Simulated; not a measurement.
**An interface of GaP on Si**

Aim: for Si, strain GaP to the base's plane, then build the interface, and read its line-up and energy.

Computed with an electronic-structure code (DFT PBE, scalar-relativistic, plane waves, PAW, unless a step's input says otherwise).

1 further run of the same task is left out (set aside as unsound or not needed).

## (1) The starting structure

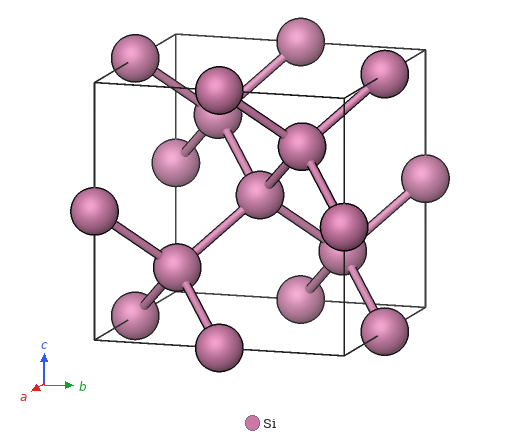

Start, viewed slightly off an axis; silicon pink. The cell drawn here is the conventional one.

As a file:

```
CELL_PARAMETERS angstrom
0.00000 2.73488 2.73488
2.73488 0.00000 2.73488
2.73488 2.73488 0.00000
ATOMIC_POSITIONS crystal
Si 0.50000 0.50000 0.50000
Si 0.75000 0.75000 0.75000
```

This cell was relaxed beforehand with the same method: volume 20.46 Å³/atom, gap on the mesh 0.62 eV.

## (2) The film's bulk on the base's lattice

The (110) plane of GaP is fitted to the (110) plane of Si, a strain of -0.6 % along x and -0.6 % along y; the third vector and the atoms relax.

input.yaml reads:

```yaml
crystal:
  lattice:
    - [3.8677061084, 0.0, 0.0]
    - [0.0, 5.4697624338, 0.0]
    - [-1.9338530542, 2.7348812169, 1.9614251459]
  atoms:
    - { symbol: Ga, position: [0.0, 0.0, 0.0] }
    - { symbol: P, position: [0.5, 0.25, 0.0] }
basis:
  ecutwfc: 420
kpoints:
  mp_grid: { grid: [7, 5, 13] }
hamiltonian:
  xc: pbe
scf:
  occupations: { method: gaussian, width: 0.02 }
output:
  forces: true
  stress: true
  eigenvalues: true
relax:
  adjacent_minimum: "off"
  f_tol: 0.01
  max_steps: 50
  cell: { fix: [a, b, gamma], stress_tol: 0.1 }
```

On the command line:

```
> dft run input.yaml --threads 4 --pin off --max-ram 10240MiB --backend cpu --events-out ev --progress --plain --runs-dir out
```

Log, shortened:

```text
Warning: crystal.symmetry: narrowed to the stabiliser of the k-point mesh — unitary ops 4 → 1; excluded 3 operations that carry a point of the 7×5×13 mesh (shift [0, 0, 0]) off the mesh (the run samples exactly the mesh kpoints.mp_grid names, as under crystal.symmetry.detect: false, and [...]
Warning: RAYON_NUM_THREADS=4 ignored (pool sized by the plan → 4); use --threads N
[...]
Pseudopotentials: kind: paw
Pseudopotential: Ga, paw, valence charge 13, recommended cutoff 420 eV (normal), Ga.paw
Pseudopotential: P, paw, valence charge 5, recommended cutoff 420 eV (normal), P.paw
Functional definition: PBE
[...]
Crystal: 2 atoms, lattice volume = 41.495 Å³
Basis set: ecut = 420 eV, 853 PW (Γ), exchange–correlation on 54×80×54 points (8 copies of the dense FFT grid, shifted against one another)
Bands: 13, of which v1, the nominal top of the filled ones, is band 9 counted from 1 (8 counted from 0)
Symmetry: 1 space group operations
k-points: 228 of 455 (time reversal used)
[...]
SCF iter   1: F=—  HF=-4539.556657 eV  |F-HF|=—  |Δ(HF+E_count)|=         —  Δρ=1.59e-3  dr2=1.47e-3  ethr=1.77e-3  ⟨swp⟩=6.5  Hψ=20391  notcnv=0
[...]
relax step   1: F+E_penalty+E_count = -4539.55570609 eV  Δ(F+E_penalty+E_count) = +0.000e0 eV  max|allowed force component| = 9.836e-2 eV/Å  Δτ_max = 0.0000 Å  P = +0.462 GPa  Ω = 41.495 Å³  fix = [a, b, gamma]  reactions: a +1.519, b +0.774 GPa; gamma -0.001 GPa/rad  (6 SCF iters, dr2 [...]
relax step   3: F+E_penalty+E_count = -4539.55660766 eV  Δ(F+E_penalty+E_count) = -1.622e-4 eV  max|allowed force component| = 2.614e-3 eV/Å  Δτ_max = 0.0021 Å  P = +0.773 GPa  Ω = 41.324 Å³  energy of the carried Pulay correction = +4.176e-5 eV  fix = [a, b, gamma]  reactions: a +1.331, [...]
relax step   4: F+E_penalty+E_count = -4539.55656573 eV  Δ(F+E_penalty+E_count) = +4.194e-5 eV  max|allowed force component| = 2.521e-3 eV/Å  Δτ_max = 0.0000 Å  P = +0.773 GPa  Ω = 41.324 Å³  fix = [a, b, gamma]  reactions: a +1.331, b +0.989 GPa; gamma -0.000 GPa/rad  stress off target [...]
SCF converged after 5 iterations
Free energy (F): -4539.556566 eV
[...]
E sigma→0 (E₀):  -4539.556566 eV
Fermi energy:    7.662075 eV
[...]
--- Forces (eV/Å), atoms counted from 1 ---
  atom   1  Ga    -0.00000188     0.00252139     0.00013827
  atom   2  P      0.00000189    -0.00251987    -0.00013824
[...]
--- Stress (GPa, compression-positive) ---
        1.331084       0.000497       0.000036
        0.000497       0.989221      -0.001241
        0.000036      -0.001241      -0.001700
  P = ⅓ Tr σ = 0.7729 GPa (7.729 kbar)
--- Band table (eV; the first three rows and the last of 228) ---
  k-point 0: bands = ["-7.6709", "-7.6705", "-7.6691", "-7.5773", "-7.5762", "-5.5115", "6.7812", "6.8444", "6.8557", "8.4822", "10.6658", "10.7150", "10.7787"]
[...]
--- Relaxed structure (3 steps of the walk, 3 accepted, 1 SCFs on fresh bases) ---
  F+E_penalty+E_count = -4539.55656573 eV   max|allowed force component| = 2.521e-3 eV/Å   (the final SCF, on the basis selected at the relaxed cell)
  cell:  # Å, volume = 41.3237 Å³
    - [3.867706108389828, 1.7329533667869806e-10, 8.870719981523366e-6]
    - [2.4507661542825664e-10, 5.469762429625022, -0.00021371074567425873]
    - [-1.933848555474823, 2.7348045792895737, 1.9532262294176617]
  atoms:
    - { symbol: Ga, position: [1.939796162066702e-7, -0.0007041070297689251, 9.579618916833757e-7] }
    - { symbol: P, position: [0.4999998060203838, 0.2507041070297689, -9.579618916833742e-7] }
```

Wall time 14 s (4 threads of AMD EPYC 7R43 (Zen 3), shared host); peak memory 0.52 GiB.

Relaxation path:

| step | E - E(step 1) (eV/cell) | largest force component (eV/Å) | pressure (GPa) | volume (Å³) |
| --- | --- | --- | --- | --- |
| 1 | 0.0000 | 0.0984 | 0.46 | 41.49 |
| 2 | -0.0007 | 0.0470 | 0.68 | 41.38 |
| 3 | -0.0009 | 0.0026 | 0.77 | 41.32 |
| 4 | -0.0009 | 0.0025 | 0.77 | 41.32 |

Step 1 is the start. Step 4 repeats the geometry before it on a plane-wave basis chosen anew for that cell, so its energy need not be comparable with the rows above.

Lengths and angles in the start's conventional setting:

|  | before | after | change |
| --- | --- | --- | --- |
| a (Å) | 3.868 | 3.868 | 0.0 % |
| b (Å) | 3.923 | 3.907 | -0.4 % |
| c (Å) | 5.470 | 5.470 | 0.0 % |
| volume (Å³/atom) | 20.75 | 20.66 | -0.4 % |
| shortest distance (Å) | 2.368 | 2.373 | +0.2 % |
| space group (0.01 Å) | Imm2 | Imm2 | same |

The pressure that remains comes from the held plane.

## (3) Band edges of the strained film

input.yaml reads:

```yaml
crystal:
  lattice:
    - [3.8677061084, 2.0e-10, 8.8707e-06]
    - [2.0e-10, 5.4697624296, -0.0002137107]
    - [-1.9338485555, 2.7348045793, 1.9532262294]
  atoms:
    - { symbol: Ga, position: [1.94e-07, -0.000704107, 9.58e-07] }
    - { symbol: P, position: [0.499999806, 0.250704107, -9.58e-07] }
basis:
  ecutwfc: 420
kpoints:
  mp_grid: { grid: [7, 5, 13] }
  band_path: { path: [VBM, CBM], npoints: 2 }
hamiltonian:
  xc: pbe
scf:
  occupations: { method: gaussian, width: 0.02 }
output:
  forces: true
  stress: true
  eigenvalues: true
```

On the command line:

```
> dft run input.yaml --threads 4 --pin off --max-ram 10240MiB --backend cpu --events-out ev --progress --plain --runs-dir out
```

Log, shortened:

```text
Warning: the atoms were moved onto the symmetric positions of the space group found under crystal.symmetry.tolerance 1.0e-5 (fractional; no operation is sought that the atoms, as they stand in a round, miss by more than twice it, and no atom is moved by as much as it), and the run uses [...]
Warning: crystal.symmetry: narrowed to the stabiliser of the k-point mesh — unitary ops 2 → 1; excluded 1 operation that carries a point of the 7×5×13 mesh (shift [0, 0, 0]) off the mesh (the run samples exactly the mesh kpoints.mp_grid names, as under crystal.symmetry.detect: false, and [...]
Warning: RAYON_NUM_THREADS=4 ignored (pool sized by the plan → 4); use --threads N
[...]
[... 4 set-up lines as earlier in the session ...]
[...]
Crystal: 2 atoms, lattice volume = 41.324 Å³
Basis set: ecut = 420 eV, 837 PW (Γ), exchange–correlation on 54×80×54 points (8 copies of the dense FFT grid, shifted against one another)
[...]
SCF iter   6: F=-4539.556566 eV  HF=-4539.556566 eV  |F-HF|=3.06e-8  |Δ(HF+E_count)|=   3.91e-7  Δρ=9.23e-6  dr2=2.24e-8  ethr=5.56e-10  ⟨swp⟩=7.0  Hψ=15912  notcnv=0
[...]
NSCF: frozen V_eff on 112 k-points
NSCF: frozen V_eff on 112 k-points
NSCF: frozen V_eff on 112 k-points
NSCF: frozen V_eff on 112 k-points
NSCF: frozen V_eff on 112 k-points
NSCF: frozen V_eff on 112 k-points
NSCF: frozen V_eff on 36 k-points
NSCF: frozen V_eff on 35 k-points
NSCF: frozen V_eff on 77 k-points
NSCF: frozen V_eff on 63 k-points
NSCF: frozen V_eff on 35 k-points
NSCF: frozen V_eff on 29 k-points
NSCF: frozen V_eff on 3 k-points
SCF converged after 6 iterations
Free energy (F): -4539.556566 eV
[...]
E sigma→0 (E₀):  -4539.556566 eV
Fermi energy:    7.662134 eV
[...]
--- Forces (eV/Å), atoms counted from 1 ---
  atom   1  Ga    -0.00002350     0.00251952     0.00013800
  atom   2  P      0.00002348    -0.00251773    -0.00013806
[...]
--- Stress (GPa, compression-positive) ---
        1.330776       0.000560       0.000213
        0.000560       0.988908      -0.001240
        0.000213      -0.001240      -0.002052
  P = ⅓ Tr σ = 0.7725 GPa (7.725 kbar)
--- Band table (eV; the first three rows and the last of 228) ---
  k-point 0: bands = ["-7.6711", "-7.6707", "-7.6693", "-7.5775", "-7.5764", "-5.5115", "6.7812", "6.8444", "6.8557", "8.4823", "10.6658", "10.7150", "10.7787"]
[...]
```

It took 7 s on 4 threads of AMD EPYC 7R43 (Zen 3), shared host; peak memory 0.47 GiB.

## (4) Building the stack

8 atoms of GaP (110) lie on 8 atoms of Si (110), with vacuum above and below. The planes that meet are Si and GaP. The film is shifted by (0, 0) of the plane's vectors.

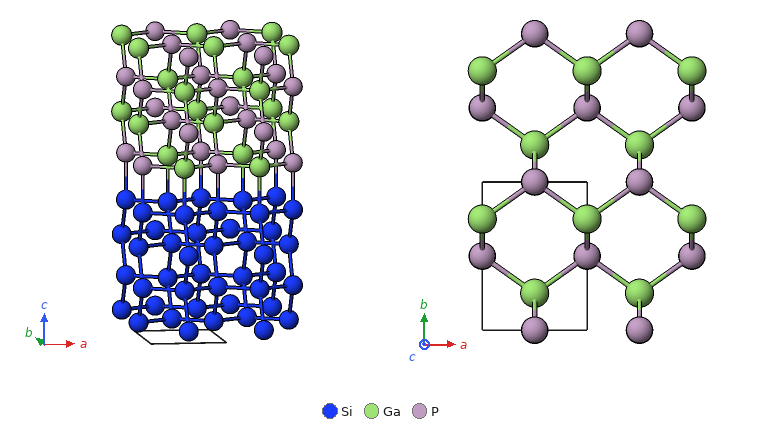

The stack as built, seen from the side (left, normal up) and from above (right); silicon blue, gallium green, phosphorus pink. 2×2 surface cells are drawn, with atoms on the cell's edges repeated; the outline under the slab is one cell, and the vacuum is left out.

(Continued in part 2 of 2.)
